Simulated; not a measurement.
# Electron bands of P

A single layer of P with a rectangular cell, 2.1 Å from its lowest to its highest nuclei, a = 3.286 Å and b = 4.433 Å in the plane. The bands below were calculated with the LDA functional (a plane-wave cutoff of 420 eV and 8 × 6 × 1 k-points). Dots are the computed points. Zero is the top of the valence band.

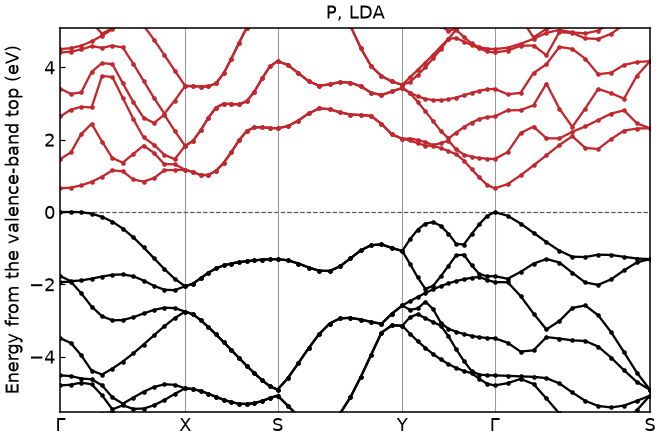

## Questions

1. Where on the path is the highest filled state?
2. Where does the lowest empty state lie?
3. Is the gap on this path direct, and how large is it?

## Answers

1. Between Γ and X (about 8 % of the way from Γ). Another maximum, at Γ, lies only 5 meV lower.
2. At Γ.
3. It is indirect, but only by 5 meV: 0.65 eV.

Gaps from LDA tend to fall short of measured ones, often by a third or more.

Cost of the run (SCF, optical response and bands, LDA, P, 4 atoms, k-mesh 8×6×1, cutoff 420 eV, dense mesh 16×12×1): 25 s of wall time on 4 threads of Intel Xeon at 2.60GHz (Ice Lake), shared host.
